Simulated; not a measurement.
**Rb_Mg in MgF2 (P4_2/mnm), charge +1**

How does the lattice of MgF2 (P4_2/mnm) respond to Rb_Mg at charge +1, and which states lie at the filling edge? The model is a cell of 72 host atoms with 1 Mg taken out and 1 Rb put in.

Program: an electronic-structure code. Level of theory: plane-wave PAW DFT, PBEsol; relaxation and single points of a defect supercell at fixed charge in a uniform background. Results are calculated unless marked as measured.

## (1) The starting structure

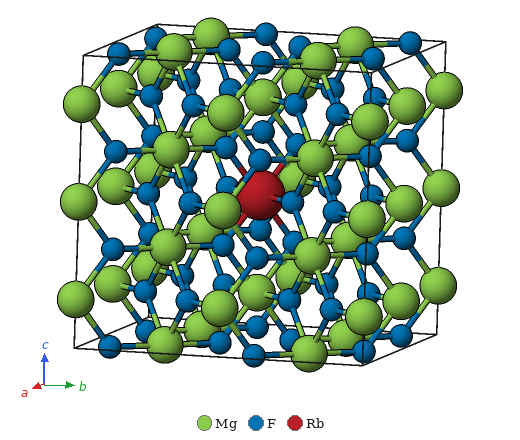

The cell as given, slightly off an axis (magnesium green, fluorine blue, rubidium red). Some periodic images of atoms are drawn too.

The cell holds 72 atoms: 23 Mg, 48 F and 1 Rb. Its edges and angles: a = 9.279 Å, b = 9.279 Å, c = 9.191 Å, α = 90.0°, β = 90.0°, γ = 90.0°. It derives from MgF2 (space group P4_2/mnm). Nearest the centre at fractional (0.500, 0.500, 0.667): Rb68 at 0.00 Å, F15 at 1.99 Å, F71 at 1.99 Å, F28 at 2.00 Å, F54 at 2.00 Å, F34 at 2.00 Å, F48 at 2.00 Å, Mg62 at 3.06 Å. The cell carries charge +1.

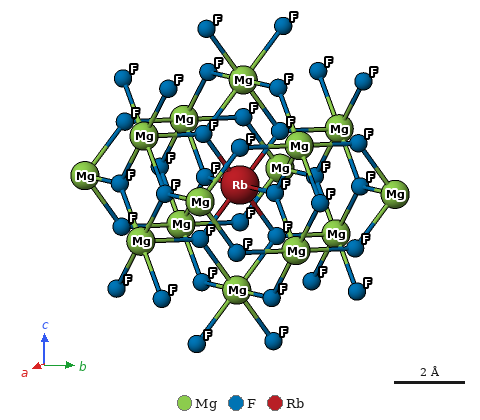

The atoms within 5 Å of the centre.

Known beforehand: the electronic dielectric constant, (2.03, 2.03, 2.06), and the static one, (5.73, 5.73, 4.84), from a response run on this crystal (DFPT, PBEsol) at that run's own cell.

The cell's shortest repeat is 9.2 Å.

## (2) Relaxing the atoms, PBEsol

Random displacements of about 0.05 Å break the site symmetry at the start, so that the relaxation can reach a distorted minimum if there is one. Forces are taken at one point at (¼, ¼, ¼). The cell holds 1 electron fewer than the neutral one, with a uniform background that keeps it neutral on the whole.

The input, qp1.relax/input.yaml:

```yaml
crystal:
  lattice:
    - [9.27873723, 0.0, 0.0]
    - [0.0, 9.27873723, 0.0]
    - [0.0, 0.0, 9.19092355]
  atoms:
    - { symbol: Mg, position: [0.25, 0.25, 0.16666667] }
    - { symbol: Mg, position: [0.0, 0.0, 0.0] }
    - { symbol: F, position: [0.34826869, 0.34826869, 0.0] }
    - { symbol: F, position: [0.40173131, 0.09826869, 0.16666667] }
    - { symbol: F, position: [0.15173131, 0.15173131, 0.0] }
    - { symbol: F, position: [0.09826869, 0.40173131, 0.16666667] }
    - { symbol: Mg, position: [0.25, 0.25, 0.5] }
    - { symbol: Mg, position: [0.0, 0.0, 0.33333333] }
    - { symbol: F, position: [0.34826869, 0.34826869, 0.33333333] }
    - { symbol: F, position: [0.40173131, 0.09826869, 0.5] }
    - { symbol: F, position: [0.15173131, 0.15173131, 0.33333333] }
    - { symbol: F, position: [0.09826869, 0.40173131, 0.5] }
    - { symbol: Mg, position: [0.25, 0.25, 0.83333333] }
    - { symbol: Mg, position: [0.0, 0.0, 0.66666667] }
    - { symbol: F, position: [0.34826869, 0.34826869, 0.66666667] }
    - { symbol: F, position: [0.40173131, 0.09826869, 0.83333333] }
    - { symbol: F, position: [0.15173131, 0.15173131, 0.66666667] }
    - { symbol: F, position: [0.09826869, 0.40173131, 0.83333333] }
    - { symbol: Mg, position: [0.25, 0.75, 0.16666667] }
    - { symbol: Mg, position: [0.0, 0.5, 0.0] }
    - { symbol: F, position: [0.34826869, 0.84826869, 0.0] }
    - { symbol: F, position: [0.40173131, 0.59826869, 0.16666667] }
    - { symbol: F, position: [0.15173131, 0.65173131, 0.0] }
    - { symbol: F, position: [0.09826869, 0.90173131, 0.16666667] }
    - { symbol: Mg, position: [0.25, 0.75, 0.5] }
    - { symbol: Mg, position: [0.0, 0.5, 0.33333333] }
    - { symbol: F, position: [0.34826869, 0.84826869, 0.33333333] }
    - { symbol: F, position: [0.40173131, 0.59826869, 0.5] }
    - { symbol: F, position: [0.15173131, 0.65173131, 0.33333333] }
    - { symbol: F, position: [0.09826869, 0.90173131, 0.5] }
    - { symbol: Mg, position: [0.25, 0.75, 0.83333333] }
    - { symbol: Mg, position: [0.0, 0.5, 0.66666667] }
    - { symbol: F, position: [0.34826869, 0.84826869, 0.66666667] }
    - { symbol: F, position: [0.40173131, 0.59826869, 0.83333333] }
    - { symbol: F, position: [0.15173131, 0.65173131, 0.66666667] }
    - { symbol: F, position: [0.09826869, 0.90173131, 0.83333333] }
    - { symbol: Mg, position: [0.75, 0.25, 0.16666667] }
    - { symbol: Mg, position: [0.5, 0.0, 0.0] }
    - { symbol: F, position: [0.84826869, 0.34826869, 0.0] }
    - { symbol: F, position: [0.90173131, 0.09826869, 0.16666667] }
    - { symbol: F, position: [0.65173131, 0.15173131, 0.0] }
    - { symbol: F, position: [0.59826869, 0.40173131, 0.16666667] }
    - { symbol: Mg, position: [0.75, 0.25, 0.5] }
    - { symbol: Mg, position: [0.5, 0.0, 0.33333333] }
    - { symbol: F, position: [0.84826869, 0.34826869, 0.33333333] }
    - { symbol: F, position: [0.90173131, 0.09826869, 0.5] }
    - { symbol: F, position: [0.65173131, 0.15173131, 0.33333333] }
    - { symbol: F, position: [0.59826869, 0.40173131, 0.5] }
    - { symbol: Mg, position: [0.75, 0.25, 0.83333333] }
    - { symbol: Mg, position: [0.5, 0.0, 0.66666667] }
    - { symbol: F, position: [0.84826869, 0.34826869, 0.66666667] }
    - { symbol: F, position: [0.90173131, 0.09826869, 0.83333333] }
    - { symbol: F, position: [0.65173131, 0.15173131, 0.66666667] }
    - { symbol: F, position: [0.59826869, 0.40173131, 0.83333333] }
    - { symbol: Mg, position: [0.75, 0.75, 0.16666667] }
    - { symbol: Mg, position: [0.5, 0.5, 0.0] }
    - { symbol: F, position: [0.84826869, 0.84826869, 0.0] }
    - { symbol: F, position: [0.90173131, 0.59826869, 0.16666667] }
    - { symbol: F, position: [0.65173131, 0.65173131, 0.0] }
    - { symbol: F, position: [0.59826869, 0.90173131, 0.16666667] }
    - { symbol: Mg, position: [0.75, 0.75, 0.5] }
    - { symbol: Mg, position: [0.5, 0.5, 0.33333333] }
    - { symbol: F, position: [0.84826869, 0.84826869, 0.33333333] }
    - { symbol: F, position: [0.90173131, 0.59826869, 0.5] }
    - { symbol: F, position: [0.65173131, 0.65173131, 0.33333333] }
    - { symbol: F, position: [0.59826869, 0.90173131, 0.5] }
    - { symbol: Mg, position: [0.75, 0.75, 0.83333333] }
    - { symbol: Rb, position: [0.5, 0.5, 0.66666667] }
    - { symbol: F, position: [0.84826869, 0.84826869, 0.66666667] }
    - { symbol: F, position: [0.90173131, 0.59826869, 0.83333333] }
    - { symbol: F, position: [0.65173131, 0.65173131, 0.66666667] }
    - { symbol: F, position: [0.59826869, 0.90173131, 0.83333333] }
  host:
    repeats: [2, 2, 3]
    atoms:
      - { symbol: Mg, position: [0.5, 0.5, 0.5] }
      - { symbol: Mg, position: [0.0, 0.0, 0.0] }
      - { symbol: F, position: [0.69653738, 0.69653738, 0.0] }
      - { symbol: F, position: [0.80346262, 0.19653738, 0.5] }
      - { symbol: F, position: [0.30346262, 0.30346262, 0.0] }
      - { symbol: F, position: [0.19653738, 0.80346262, 0.5] }
total_charge: 1
basis:
  ecutwfc: 420
  xc_grid: 2
hamiltonian:
  xc: pbesol
  pseudopotentials: { kind: paw, paw: { folder: soft_1 }, xc_functional: pbe }
kpoints:
  mp_grid: { grid: [1, 1, 1], shift: [0.25, 0.25, 0.25] }
scf:
  occupations: { method: fixed }
  max_iter: 80
output:
  forces: true
  charged_corrections:
    epsilon: [2.03, 2.03, 2.06]
    static_epsilon: [5.73, 5.73, 4.84]
    defect_position: [0.5, 0.5, 0.666667]
relax:
  f_tol: 0.02
  max_steps: 80
  random_displacement: { amplitude: 0.05, seed: 861 }
checkpoint:
  write: "../qp1.relax.run"
  compress: false
  write_wavefunctions: true
  write_every: 100000
```

The run is started by

```bash
$ dft run input.yaml --threads 4 --pin off --max-ram 15073MiB --backend cpu --events-out ev --progress --plain --runs-dir out
```

Numbers of over 12 decimals in the logs are rounded to 6 here.

Output:

```text
[... repeated set-up lines and file paths are left out, and long positions are rounded to six places ...]
Engine: dft, aarch64-unknown-linux-gnu
Pseudopotentials: kind: paw
Pseudopotential: Mg, paw, valence charge 10, recommended cutoff 420 eV (normal), soft_1/Mg.paw
Pseudopotential: F, paw, valence charge 7, recommended cutoff 420 eV (normal), soft_1/F.paw
Pseudopotential: Rb, paw, valence charge 9, recommended cutoff 420 eV (normal), soft_1/Rb.paw
Functional definition: PBEsol
  exchange = pbesol_x
  correlation = pbesol_c
Crystal: 72 atoms, lattice volume = 791.292 Å³
Basis set: ecut = 420 eV, 15483 PW (Γ), exchange–correlation on 128×128×128 points (8 copies of the dense FFT grid, shifted against one another)
Bands: 359, of which v1, the nominal top of the filled ones, is band 287 counted from 1 (286 counted from 0)
Symmetry: 1 space group operations
k-points: 1
Non-local potential: Mg, projectors of the file, l = 0: 3, l = 1: 2, l = 2: 1
Non-local potential: F, projectors of the file, l = 0: 2, l = 1: 2, l = 2: 1
Non-local potential: Rb, projectors of the file, l = 0: 3, l = 1: 2, l = 2: 2
PAW form: soft (Blöchl's): semilocal exchange-correlation on the pseudo side does not see the compensation charge
PAW frozen core: Mg, regenerated for the run's functional, and the local potential with it (the file was generated under x = pbe(κ = 0.804, μ = 0.219515), c = pbe(β = 0.066725))
PAW frozen core: F, regenerated for the run's functional, and the local potential with it (the file was generated under x = pbe(κ = 0.804, μ = 0.219515), c = pbe(β = 0.066725))
PAW frozen core: Rb, regenerated for the run's functional, and the local potential with it (the file was generated under x = pbe(κ = 0.804, μ = 0.219515), c = pbe(β = 0.066725))
PAW one-centre angular grid: Mg, 110 points (default); XC on 64 Gauss nodes
PAW one-centre angular grid: F, 110 points (default); XC on 64 Gauss nodes
PAW one-centre angular grid: Rb, 110 points (default); XC on 64 Gauss nodes
Initial density: superposition of atomic densities (chi_scale 0.1, normalization cell, long waves kept (reshape's long-wave potential 0.07 eV rms))
Initial wavefunctions: pseudopotential atomic-orbital guess
Functional: x = pbesol(κ = 0.804, μ = 0.123457), c = pbesol(β = 0.046)
SCF iter   1: F=—  HF=-85751.830600 eV  |F-HF|=—  |Δ(HF+E_count)|=         —  Δρ=1.19e-1  dr2=8.69e1  ethr=3.10e-3  ⟨swp⟩=5.0  Hψ=1061  notcnv=0  defer=70
preconditioner: auto → Resta (q_TF=auto, 2.586 Å⁻¹)  ε∞=3.0  [insulator: Δε(μ)=0.149 eV  Ē_g=18.280 eV  n_scr=250 (ndim 8)  ℏωp=26.0 eV  f_vac=0.002  ε∞_Penn≈3.0]
SCF iter   2: F=—  HF=-85730.328882 eV  |F-HF|=—  |Δ(HF+E_count)|=    2.15e1  Δρ=5.92e-2  dr2=2.31e1  ethr=3.10e-3  ⟨swp⟩=3.0  Hψ=654  notcnv=0  defer=70
SCF iter   3: F=—  HF=-85727.707577 eV  |F-HF|=—  |Δ(HF+E_count)|=    2.62e0  Δρ=4.89e-2  dr2=1.55e1  ethr=3.10e-3  ⟨swp⟩=2.0  Hψ=583  notcnv=0  defer=67
SCF iter   4: F=—  HF=-85728.140674 eV  |F-HF|=—  |Δ(HF+E_count)|=   4.33e-1  Δρ=4.66e-2  dr2=1.19e1  ethr=2.70e-3  ⟨swp⟩=3.0  Hψ=584  notcnv=0  defer=67
SCF iter   5: F=—  HF=-85725.753675 eV  |F-HF|=—  |Δ(HF+E_count)|=    2.39e0  Δρ=3.03e-2  dr2=5.57e0  ethr=2.07e-3  ⟨swp⟩=2.0  Hψ=579  notcnv=0  defer=70
SCF iter   6: F=—  HF=-85725.975502 eV  |F-HF|=—  |Δ(HF+E_count)|=   2.22e-1  Δρ=3.98e-2  dr2=1.01e1  ethr=9.70e-4  ⟨swp⟩=3.0  Hψ=580  notcnv=0  defer=70
SCF iter   7: F=—  HF=-85725.109379 eV  |F-HF|=—  |Δ(HF+E_count)|=   8.66e-1  Δρ=2.75e-2  dr2=4.49e0  ethr=9.70e-4  ⟨swp⟩=3.0  Hψ=487  notcnv=0  defer=70
SCF iter   8: F=—  HF=-85725.036701 eV  |F-HF|=—  |Δ(HF+E_count)|=   7.27e-2  Δρ=2.13e-2  dr2=2.88e0  ethr=7.83e-4  ⟨swp⟩=2.0  Hψ=387  notcnv=0  defer=70
SCF iter   9: F=—  HF=-85724.933173 eV  |F-HF|=—  |Δ(HF+E_count)|=   1.04e-1  Δρ=1.77e-2  dr2=1.93e0  ethr=5.02e-4  ⟨swp⟩=2.0  Hψ=293  notcnv=0  defer=67
SCF iter  10: F=—  HF=-85724.818269 eV  |F-HF|=—  |Δ(HF+E_count)|=   1.15e-1  Δρ=1.46e-2  dr2=1.36e0  ethr=3.37e-4  ⟨swp⟩=2.0  Hψ=293  notcnv=0  defer=70
[...]
SCF iter  71: F=—  HF=-85724.773085 eV  |F-HF|=—  |Δ(HF+E_count)|=   3.35e-4  Δρ=6.76e-3  dr2=2.49e-1  ethr=6.89e-6  ⟨swp⟩=1.0  Hψ=292  notcnv=0  defer=67
SCF iter  72: F=—  HF=-85724.774147 eV  |F-HF|=—  |Δ(HF+E_count)|=   1.06e-3  Δρ=1.42e-2  dr2=6.76e-1  ethr=6.89e-6  ⟨swp⟩=1.0  Hψ=292  notcnv=0  defer=67  recentre
SCF iter  73: F=—  HF=-85724.773080 eV  |F-HF|=—  |Δ(HF+E_count)|=   1.07e-3  Δρ=5.46e-3  dr2=1.42e-1  ethr=6.89e-6  ⟨swp⟩=1.0  Hψ=292  notcnv=0  defer=67
SCF iter  74: F=—  HF=-85724.773571 eV  |F-HF|=—  |Δ(HF+E_count)|=   4.91e-4  Δρ=1.02e-2  dr2=6.34e-1  ethr=6.89e-6  ⟨swp⟩=1.0  Hψ=292  notcnv=0  defer=67  recentre
SCF iter  75: F=—  HF=-85724.773586 eV  |F-HF|=—  |Δ(HF+E_count)|=   1.52e-5  Δρ=1.01e-2  dr2=6.18e-1  ethr=6.89e-6  ⟨swp⟩=1.0  Hψ=292  notcnv=0  defer=67
SCF iter  76: F=—  HF=-85724.773217 eV  |F-HF|=—  |Δ(HF+E_count)|=   3.70e-4  Δρ=7.33e-3  dr2=2.94e-1  ethr=6.89e-6  ⟨swp⟩=1.0  Hψ=292  notcnv=0  defer=67
SCF iter  77: F=—  HF=-85724.773681 eV  |F-HF|=—  |Δ(HF+E_count)|=   4.65e-4  Δρ=9.33e-3  dr2=5.16e-1  ethr=6.89e-6  ⟨swp⟩=1.0  Hψ=292  notcnv=0  defer=67
SCF iter  78: F=—  HF=-85724.775029 eV  |F-HF|=—  |Δ(HF+E_count)|=   1.35e-3  Δρ=6.77e-3  dr2=2.44e-1  ethr=6.89e-6  ⟨swp⟩=1.0  Hψ=655  notcnv=0
SCF iter  79: F=—  HF=-85724.775132 eV  |F-HF|=—  |Δ(HF+E_count)|=   1.03e-4  Δρ=9.14e-3  dr2=4.96e-1  ethr=6.89e-6  ⟨swp⟩=1.0  Hψ=655  notcnv=0
SCF iter  80: F=—  HF=-85724.780675 eV  |F-HF|=—  |Δ(HF+E_count)|=   5.54e-3  Δρ=2.11e-2  dr2=2.28e0  ethr=6.89e-6  ⟨swp⟩=1.0  Hψ=655  notcnv=0  recentre
Error: did not converge after 80 iterations: dr2 = 2.28e0 (threshold 1.00e-5), under the density mixer `msr1`, which `scf.mixing.algorithm: auto` chose by the deck's other keys (type `scf.mixing.algorithm: msr1` to keep it); [...]
```

The job ended after 66 s (4 threads of Arm Neoverse V1, shared host; peak memory 1.5 GiB).

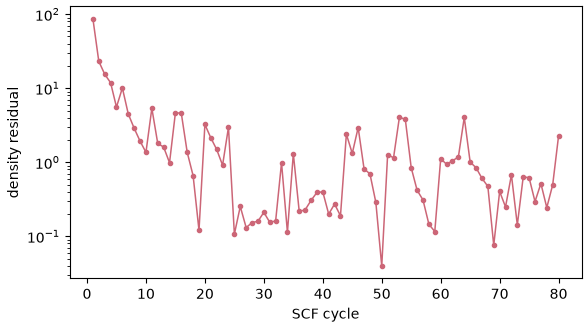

Residual by cycle in this run.

No converged result was reached; the numbers in the log don't describe the system.

After 80 cycles the residual stands at 2.3, against 0.20 at cycle 41 and a least value of 0.040. The cap of 80 cycles in the input ended the loop.

The program's message: “Error: did not converge after 80 iterations: dr2 = 2.28e0 (threshold 1.00e-5), under the density mixer `msr1`, which `scf.mixing.algorithm: auto` chose by the deck's other keys (type `scf.mixing.algor …”

(Continued in part 2 of 3.)

[Logs are printed without paths, hosts, clocks, repeated set-up lines and the standing remarks that a program may print on its own settings, such as how far it seeks lower states.]

[Hosts, paths, dates, database ids (printed as entryN), source tags and the programs' standing remarks are cut or masked in the printed files.]

[A defect's name tells the site on which it was built; relaxed atoms can leave that site.]

[For some hosts the program warned that the k-mesh of the response run may be too coarse for force constants and the static dielectric constant; such warnings are not shown here.]
